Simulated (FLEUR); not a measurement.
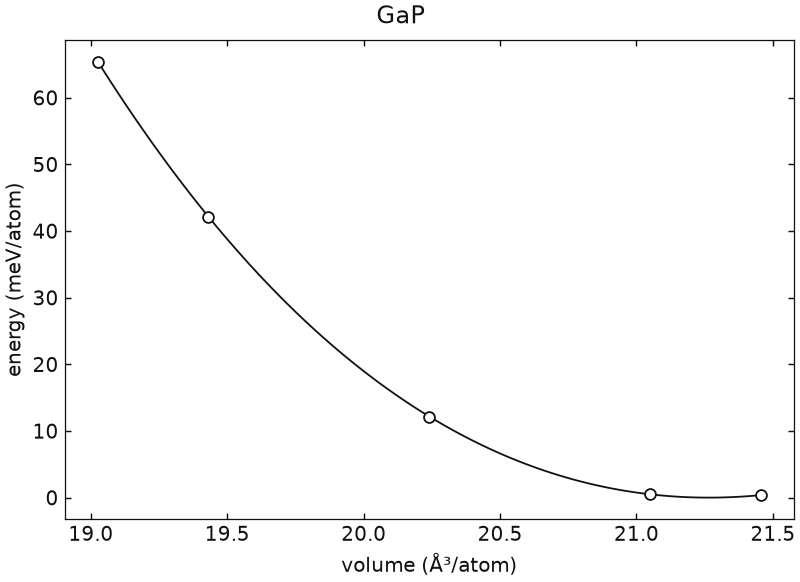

Plotted: energy against volume for GaP, space group F-43m (No. 216).

Starting cell:
```
CELL_PARAMETERS angstrom
0.00000 2.72525 2.72525
2.72525 0.00000 2.72525
2.72525 2.72525 0.00000
ATOMIC_POSITIONS crystal
Ga 0.00000 0.00000 0.00000
P 0.75000 0.75000 0.75000
```

Computed with FLEUR MaX-R8.1 (patched build s14): all-electron LAPW DFT, no spin polarisation; energies at scaled volumes of the given cell, shape and fractions fixed, counted from the fit's minimum, third-order Birch-Murnaghan fit. Level: revPBE.

k mesh 8×8×8; occupations Fermi–Dirac; smearing width 0.05 eV; potentials all electron; program settings basis FLAPW, kmax 4.41 1/bohr.

Q: What equilibrium volume and bulk modulus follow from the curve?

A: A third-order Birch–Murnaghan fit gives V0 = 21.27 Å³/atom, B0 = 71.9 GPa and B′ = 4.7.

The computed values:

```csv
volume (Å³/atom),energy (meV/atom)
19.03,65.42
19.43,42.19
20.24,12.18
21.05,0.50
21.45,0.37
```
